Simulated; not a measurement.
# Phonon dispersion of NaCl by LDA, PBEsol and PBE

NaCl in the cubic space group Fm3̄m. Each set was computed at the lattice constants that its functional gives at zero pressure. All runs share their settings: phonons by linear response on a 4 × 4 × 4 mesh of wavevectors (a plane-wave cutoff of 420 eV and 8 × 8 × 8 k-points).

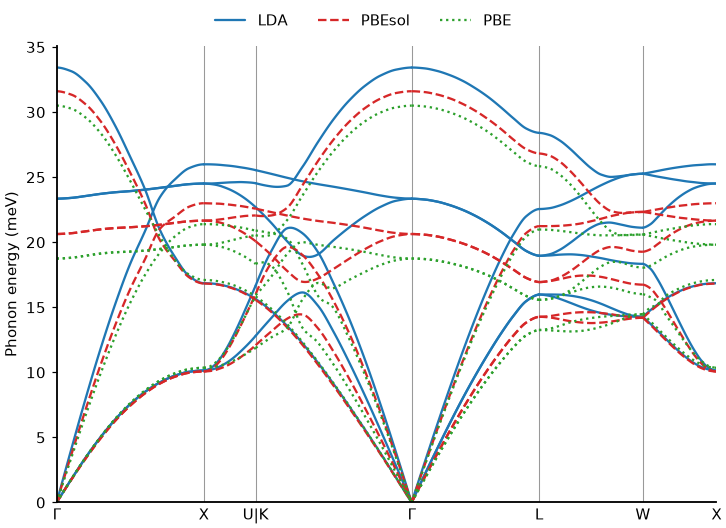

```
functional  lattice constants  highest frequency on the path
       LDA        a = 5.464 Å                       33.4 meV
    PBEsol        a = 5.602 Å                       31.6 meV
       PBE        a = 5.695 Å                       30.5 meV
```

The larger the cell, the lower the top of the spectrum: from LDA to PBE the volume grows by 13.2 % and the highest frequency falls by 8.8 %. At X the lowest branch lies at 10.1 meV (LDA), 10.1 meV (PBEsol) and 10.4 meV (PBE).

Measured cost of the runs behind these results (DFPT phonons, NaCl, 2 atoms, k-mesh 8×8×8, cutoff 420 eV, q-mesh 4×4×4), on shared hosts:

| level | hardware | wall time |
| --- | --- | --- |
| LDA | 4 threads of Intel Xeon Platinum 8488C (Sapphire Rapids) | 66 s |
| PBEsol | 4 threads of Arm Neoverse V1 | 70 s |
| PBE | 4 threads of Arm Neoverse V2 | 50 s |
